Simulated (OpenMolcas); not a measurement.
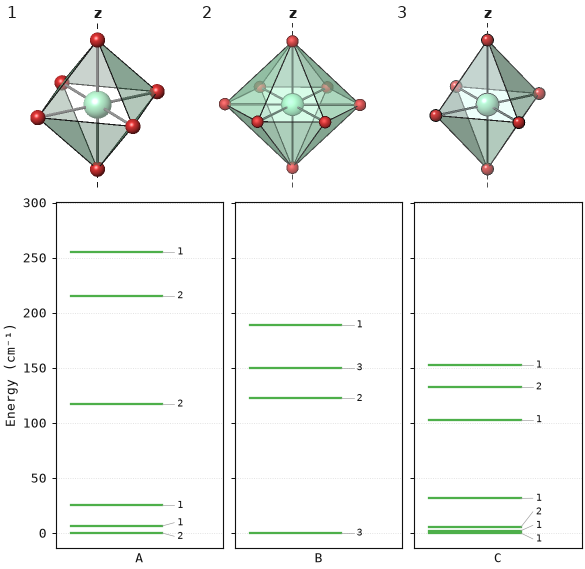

Pm³⁺ (4f⁴) among point charges in three arrangements (top) and its lowest levels in each (bottom, numbers are degeneracies). The calculation used state-averaged CASSCF, active space 4 electrons in the shell 4f, basis ANO-RCC-VDZP, DKH2 scalar Hamiltonian, spin-orbit coupling by RASSI with atomic mean-field integrals (OpenMolcas).

(1) 6 point charges of −1.5 e at 2.47 Å, arranged as: octahedron (Oh)
(2) 8 point charges of −2 e at 2.95 Å, arranged as: hexagonal bipyramid (D6h), axial distortion 0.98
(3) 6 point charges of −1 e at 2.55 Å, arranged as: tetragonal octahedron (D4h), axial distortion 1.14

Question: Match the level schemes to the arrangements.

Answer: A is (2). The ground level is doubly degenerate, 98 % from states of spin multiplicity 5, effective J = 4.00, with |mJ| = 4 the largest share (100 %). Its principal g values are 0.00, 0.00 and 4.79, easy-axis. The next level lies at 6.4 cm⁻¹. B is (1). The ground level is T₂, 3-fold degenerate, 98 % from states of spin multiplicity 5, effective J = 4.00, with |mJ| = 3 the largest share (58 %). The next level lies at 122 cm⁻¹ (E). C is (3). The ground level is A₁, non-degenerate, 98 % from states of spin multiplicity 5, effective J = 4.00, with |mJ| = 4 the largest share (99 %). The next level lies at 2.0 cm⁻¹ (A₂).

Note: high states of lower spin left out of the spin-orbit mixing; point charges have no covalency; spin-free states above about 40,000 cm⁻¹ are left out of the spin-orbit step.

Time and hardware: 3 timed runs behind this took 53 to 71 s of wall time each, on one thread (processor not recorded). Launch command of the longest: `OMP_NUM_THREADS=1 MOLCAS_MEM=2252 MOLCAS_PROJECT=a pymolcas a.inp > a.log`.
